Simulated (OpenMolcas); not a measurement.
**Rh³⁺ among point charges: CASSCF and CASPT2 levels and susceptibility**

Aim: the splitting of the states of Rh³⁺ in the field of 5 point charges, its lowest levels with spin-orbit coupling and its magnetic susceptibility.

Method: state-averaged CASSCF and CASPT2, spin-orbit coupling by RASSI with atomic mean-field integrals. Code: OpenMolcas 26.06.

### 1 The system

- Species: Rh³⁺ (rhodium, Z = 45, 42 electrons)
- Basis: ANO-RCC-VDZP [6s5p3d1f], 43 functions
- Scalar Hamiltonian: DKH2, point nucleus
- Inactive shells: 1s 2s 2p 3s 3p 3d 4s 4p
- Active space: 6 electrons in 5 orbitals (4d)
- Some configurations of this space: 4d6
- Orbitals: optimised for each spin and parity, averaged over all roots

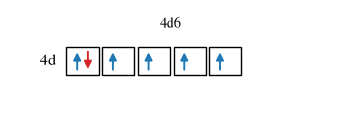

Occupation of the outer shells (arrows by Hund's rule).

The ion sits among 5 point charges of -1.6 e arranged as a trigonal bipyramid (D3h), 2.1 Å from the ion, with the axial distance 2.079 Å.

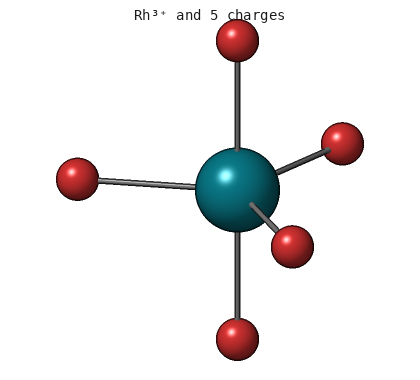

The ion and the point charges (red).

Each step is its own input file, run in one work folder so that later steps find the files of earlier ones. Labels, J, g values, rates, χT and fits are worked out afterwards by a script from the matrices that RASSI stores.

### 2 GATEWAY and SEWARD: basis and integrals

a.inp

```
&GATEWAY
Coord
1

Rh 0.0 0.0 0.0
Basis=ANO-RCC-VDZP
Group=NoSym
NoMove
AngMom=0.0 0.0 0.0
AMFI
XField
5 Angstrom 0
2.100000 0.000000 0.000000 -1.600000
-1.050000 1.818653 0.000000 -1.600000
-1.050000 -1.818653 0.000000 -1.600000
0.000000 0.000000 2.079000 -1.600000
0.000000 0.000000 -2.079000 -1.600000
&SEWARD
```

On the command line:

```
> OMP_NUM_THREADS=1 MOLCAS_MEM=1689 MOLCAS_PROJECT=a pymolcas a.inp > a.log
```

Log:

```text
Basis set label: RH.ANO-RCC...6S5P3D1F.

      Electronic valence basis set:
      ------------------
      Associated Effective Charge  45.000000 au
      Associated Actual Charge     45.000000 au
      Nuclear Model: Point charge

      Shell  nPrim  nBasis  Cartesian Spherical Contaminant
         s      21       6        X
         p      18       5        X
         d      13       3                 X
         f       6       1                 X
                  Relativistic Douglas-Kroll-Hess integrals:
                    - DKH order of Hamiltonian: 2
                    - DKH order of Properties : 0
                  Atomic mean-field integrals
```

### 3 Reference wave functions, quintets, 5 roots

a.inp

```
&RASSCF
FileOrb=start.orb
Symmetry=1
Spin=5
nActEl=6 0 0
Inactive=18
Ras2=5
CIRoot=5 5 1
SDav=5
CIMx=300
Iter=120 100
PrWF=0.3
OrbListing=Nothing
MaxOrb=0
>>> COPY $Project.JobIph JOB001
```

start.orb holds the contracted functions of the basis, ordered by shell, or the orbitals of the step before.

Log (excerpt; [...] marks lines left out):

```text
[...]
      Number of active orbitals                  5
[...]
      Spin quantum number                      2.0
[...]
      Active orbitals                            5
[...]
      Number of CSFs                             5
      Number of root(s) required                 5
[...]
      Convergence after  8 iterations
[...]
      Natural orbitals and occupation numbers for root  1
      sym 1:   1.000000   1.000000   1.000000   1.000000   2.000000
      Natural orbitals and occupation numbers for root  2
      sym 1:   2.000000   1.000000   1.000000   1.000000   1.000000
      Natural orbitals and occupation numbers for root  3
      sym 1:   1.000000   1.000000   1.000000   2.000000   1.000000
::    RASSCF root number  1 Total energy:  -4784.61405148
::    RASSCF root number  2 Total energy:  -4784.61405148
::    RASSCF root number  3 Total energy:  -4784.61179475
::    RASSCF root number  4 Total energy:  -4784.61179475
::    RASSCF root number  5 Total energy:  -4784.58230518
```

### 4 Reference wave functions, triplets, 45 roots

a.inp

```
&RASSCF
FileOrb=start.orb
Symmetry=1
Spin=3
nActEl=6 0 0
Inactive=18
Ras2=5
CIRoot=45 45 1
SDav=45
CIMx=300
Iter=120 100
PrWF=0.3
OrbListing=Nothing
MaxOrb=0
>>> COPY $Project.JobIph JOB002
```

Log (excerpt; [...] marks lines left out):

```text
[...]
      Number of active orbitals                  5
[...]
      Spin quantum number                      1.0
[...]
      Active orbitals                            5
[...]
      Number of CSFs                            45
      Number of root(s) required                45
[...]
      Convergence after  7 iterations
[...]
      Natural orbitals and occupation numbers for root  1
      sym 1:   1.094904   1.094904   0.107484   1.851354   1.851354
      Natural orbitals and occupation numbers for root  2
      sym 1:   1.415698   1.415700   0.238239   1.465182   1.465181
      Natural orbitals and occupation numbers for root  3
      sym 1:   1.417391   1.417393   0.235599   1.464808   1.464810
::    RASSCF root number  1 Total energy:  -4784.54420212
::    RASSCF root number  2 Total energy:  -4784.53688296
::    RASSCF root number  3 Total energy:  -4784.53675386
[...]
::    RASSCF root number 27 Total energy:  -4784.48834486
::    RASSCF root number 28 Total energy:  -4784.48834486
::    RASSCF root number 29 Total energy:  -4784.48514211
::    RASSCF root number 30 Total energy:  -4784.48514211
```

### 5 Reference wave functions, singlets, 50 roots

a.inp

```
&RASSCF
FileOrb=start.orb
Symmetry=1
Spin=1
nActEl=6 0 0
Inactive=18
Ras2=5
CIRoot=50 50 1
SDav=50
CIMx=300
Iter=120 100
PrWF=0.3
OrbListing=Nothing
MaxOrb=0
>>> COPY $Project.JobIph JOB003
```

Log (excerpt; [...] marks lines left out):

```text
[...]
      Number of active orbitals                  5
[...]
      Spin quantum number                      0.0
[...]
      Active orbitals                            5
[...]
      Number of CSFs                            50
      Number of root(s) required                50
[...]
      Convergence after  7 iterations
[...]
      Natural orbitals and occupation numbers for root  1
      sym 1:   1.957194   1.002120   1.002126   0.081492   1.957068
      Natural orbitals and occupation numbers for root  2
      sym 1:   1.957068   1.002113   1.002133   0.081492   1.957194
      Natural orbitals and occupation numbers for root  3
      sym 1:   1.721836   1.191459   1.721836   0.173406   1.191462
::    RASSCF root number  1 Total energy:  -4784.50274687
::    RASSCF root number  2 Total energy:  -4784.50274687
::    RASSCF root number  3 Total energy:  -4784.49769856
[...]
::    RASSCF root number 27 Total energy:  -4784.43702144
::    RASSCF root number 28 Total energy:  -4784.42398296
::    RASSCF root number 29 Total energy:  -4784.42033067
::    RASSCF root number 30 Total energy:  -4784.41346672
```

(Continued in part 2 of 2.)

Timing: of two timed runs behind this, the shorter took 21 s of wall time and the longer 57 s, on one thread of AMD EPYC 7R43 (Zen 3). The hosts were shared, so the times are rough.
